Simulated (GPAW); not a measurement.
## BeS: plasmons and their dispersion

Wanted: the plasmon energy of BeS and how it moves with q. The cell comes from an older database entry, whose edges can differ from later determinations, mostly by under a per cent.

Method: DFT, PBE, plane-wave PAW (GPAW data sets), scalar-relativistic, RPA, finite momentum transfer, in GPAW 26.7.0.

The database entry behind the starting cell differs from later determinations by our own check (0.1 to 0.3 % short, probably kX units), so it need not match the best structure at ambient conditions.

### Step 1. Starting point

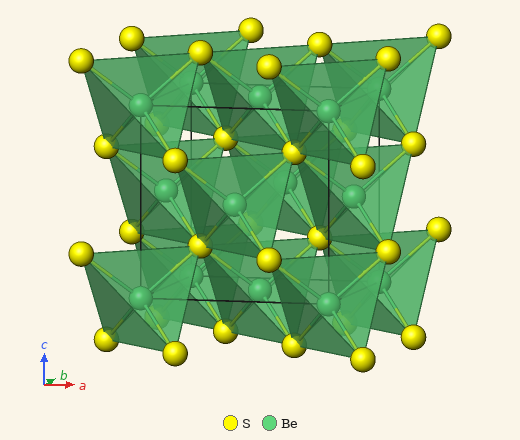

Start, viewed slightly off an axis; sulfur yellow, beryllium green. This picture shows the conventional cell, with its axes. Some periodic images of atoms are drawn too.

Coordinates:

```cif
data_structure
_symmetry_space_group_name_H-M 'F-43m'
_symmetry_Int_Tables_number 216
_cell_length_a 4.8500
_cell_length_b 4.8500
_cell_length_c 4.8500
_cell_angle_alpha 90.000
_cell_angle_beta 90.000
_cell_angle_gamma 90.000
_cell_volume 114.08
loop_
_atom_site_label
_atom_site_type_symbol
_atom_site_symmetry_multiplicity
_atom_site_Wyckoff_symbol
_atom_site_fract_x
_atom_site_fract_y
_atom_site_fract_z
_atom_site_occupancy
S1 S 4 c 0.25000 0.25000 0.25000 1
Be1 Be 4 a 0.00000 0.00000 0.00000 1
```

### Step 2. Bands for the response

The response needs many more empty bands than the density does.

This step: DFT, PBE, plane-wave PAW (GPAW data sets), scalar-relativistic, bands at fixed density (GPAW 26.7.0).

Contents of nscf.py:

```python
from ase.dft.bandgap import bandgap
from gpaw import GPAW, FermiDirac

calc = GPAW('gs.gpw').fixed_density(kpts={'size': (12, 12, 12), 'gamma': True}, nbands=34, convergence={'bands': 28},
                                    occupations=FermiDirac(0.001), txt='nscf.txt')
print('gap (eV)', bandgap(calc, output=None)[0])
print('direct gap (eV)', bandgap(calc, direct=True, output=None)[0])
print('top band over the Fermi level (eV)', min(calc.get_eigenvalues(kpt=k)[27] for k in range(len(calc.get_ibz_k_points()))) - calc.get_fermi_level())
calc.write('full.gpw', mode='all')
```

Launch:

```sh
$ OMP_NUM_THREADS=1 python nscf.py
```

Numbers of over 12 decimals in the logs are rounded to 6 here.

What it wrote:

```text
Diagonalizing LCAO Hamiltonian
Converting LCAO to pw mode
convergence criteria:
- Maximum integral of absolute [eigenst]ate change: 4e-08 eV^2 / valence electron
maximum number of iterations: 150

SCF iterations
|iter     |      energy | eigst |  dens |
|iter:   1||             | +3.66 |       |
|iter:   2||             | +2.00 |       |
|iter:   3||             | +0.01 |       |
[...]
|iter:   9||             | -6.53 |       |
|iter:  10||             | -7.11 |       |
|iter:  11||             | -7.56c|       |
SCF steps: 11
  __  _  _
 | _ |_)|_||  |
 |__||  | ||/\| - 26.7.0

Versions:
  Python: 3.12.14
  ASE:    3.29.0
  Numpy:  2.5.5
  Scipy:  1.18.1
  Libxc:  7.0.0

Input parameters:
  mode=PW(ecut=500.0),
  convergence={'bands': 28},
  gpts=array([18, 18, 18]),
  kpts=MonkhorstPack(size=(12, 12, 12), gamma=True),
  maxiter=150,
  nbands=34,
  occupations=Occupations(name='fermi-dirac', width=0.001, fixmagmom=False),
  parallel={},
  xc=XC(name='PBE')

--- standard output ---
gap (eV) 3.103316
direct gap (eV) 5.644377
top band over the Fermi level (eV) 39.070479
```

Wall time 60 s (1 thread of Intel Xeon at 2.50GHz (Skylake/Cascade Lake), shared host); peak memory 0.17 GiB.

This step gave:

| Property | Result |
| --- | --- |
| gap on the k-mesh | 3.103 eV |
| direct gap on the mesh | 5.644 eV |

### Step 3. Loss at finite momentum

The inverse dielectric function at finite momentum is what electrons and inelastic X-rays measure.

This step: DFT, PBE, plane-wave PAW (GPAW data sets), scalar-relativistic, RPA, finite momentum transfer (GPAW 26.7.0).

Contents of eels.py:

```python
import numpy as np
from gpaw.response.df import DielectricFunction

df = DielectricFunction('full.gpw', frequencies={'type': 'nonlinear', 'domega0': 0.03, 'omega2': 8},
                        ecut=50,
                        eta=0.15,
                        nbands=28,
                        txt='df.txt')
for i, q_c in enumerate([[0.0833333333, 0.0000000000, 0.0000000000], [0.1666666667, 0.0000000000, 0.0000000000], [0.2500000000, 0.0000000000, 0.0000000000], [0.3333333333, 0.0000000000, 0.0000000000], [0.4166666667, 0.0000000000, 0.0000000000]]):
    df.get_eels_spectrum(xc='RPA', q_c=np.array(q_c), filename=f'eels_{i}.csv')
```

Launch:

```sh
$ OMP_NUM_THREADS=1 python eels.py
```

What it wrote:

```text
Using integrator: PointIntegrator
NonLinearFrequencyDescriptor(from 0.000 to 64.253 eV, 496 points)
Nonperiodic BCs:  [False False False]
Using integrator: PointIntegrator
NonLinearFrequencyDescriptor(from 0.000 to 64.253 eV, 496 points)
Nonperiodic BCs:  [False False False]

Calculating chi0 body with:
    Ground state adapter containing:
    Number of spins: 1
    Number of kpoints: 1728
    Number of irreducible kpoints: 72
    Number of completely occupied states: 4
    Number of partially occupied states: 4

    Linear response parametrization:
    q_c: [0.0833333333, 0.0, 0.0]
    Number of frequency points: 496
    Planewave cutoff: 50.0
    Number of bands: 28
    Number of planewaves: 18
    Broadening (eta): 0.15

Integrating chi0 body.

Symmetries of q_c:
    Direct symmetries (Uq -> q): 6
    Indirect symmetries (TUq -> q): 0
In total 6 allowed symmetries.

364 groups of equivalent kpoints. 78.935185% reduction.

Integral kind: spectral function
```

The job ended after 76 s (1 thread; peak memory 0.18 GiB).

Read-outs, printed or worked out from the files:

| Property | Result |
| --- | --- |
| centre of weight of the strongest loss peak in the window | 21.55 eV |

The loss function −Im 1/ε(q,E) has structure finer than the step of the table below, so its rows give means over 2.5 eV, whole bins alone (the curve runs from 0 to 36 eV). Peaks (eV: height): q = 0.19 Å⁻¹ 22.16: 2.95; q = 0.37 Å⁻¹ 22.58: 2.99; q = 0.56 Å⁻¹ 22.58: 2.98; q = 0.75 Å⁻¹ 22.44: 2.51; q = 0.93 Å⁻¹ 23.30: 2.29.

The momentum lies along (-0.58, 0.58, 0.58). Table of loss function −Im 1/ε(q,E) by energy loss; means over each step:

```
energy loss (eV)  q = 0.19 Å⁻¹  q = 0.37 Å⁻¹  q = 0.56 Å⁻¹  q = 0.75 Å⁻¹  q = 0.93 Å⁻¹
             2.5       0.00221       0.00207       0.00188       0.00167       0.00145
             5.0        0.0119        0.0118        0.0108       0.00901       0.00723
             7.5        0.0846        0.0665        0.0516        0.0431        0.0365
            10.0         0.201         0.178         0.156         0.131         0.113
            12.5         0.391         0.373         0.339         0.309         0.267
            15.0         0.692         0.681         0.638         0.560         0.468
            17.5          1.38          1.21          1.01         0.820         0.627
            20.0          2.05          1.91          1.66          1.36          1.10
            22.5          2.55          2.54          2.47          2.30          2.00
            25.0          1.21          1.32          1.45          1.52          1.51
            27.5         0.532         0.598         0.726         0.912          1.09
            30.0         0.295         0.326         0.381         0.483         0.647
            32.5         0.176         0.185         0.211         0.258         0.344
```

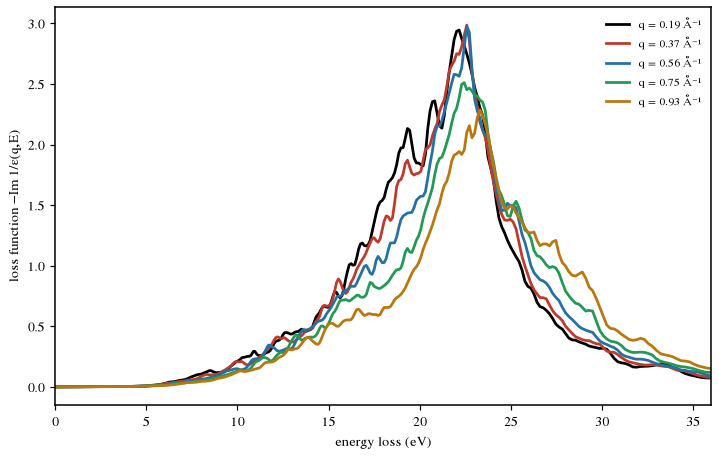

Loss function −Im 1/ε(q,E) against energy loss.

### Step 4. Results

```yaml
centre_of_weight_of_the_strongest_loss_peak_in_the_window: 21.5 eV
```

At q = 0.19 Å⁻¹ the loss function has distinct maxima near 19.4 eV, 20.8 eV and 22.1 eV. Loss at finite momentum: the centre of weight of the main loss peak, taken over the points above half height, moves from 21.5 eV at q = 0.19 Å⁻¹ to 23.1 eV at 0.93 Å⁻¹. Heights and fine structure depend on the k-mesh and the broadening typed. The window ends at 36 eV, and stronger loss can lie above it. Excitons are missing, and the PBE gap sets the onset of loss too low as a rule.

[Machine, clock and banner lines and Python warnings are left out of the logs.]

[Logs are printed without paths, hosts, clocks, repeated set-up lines and the standing remarks that a program may print on its own settings, such as how far it seeks lower states.]

[Hosts, paths, dates, database ids (printed as entryN), source tags and the programs' standing remarks are cut or masked in the printed files.]
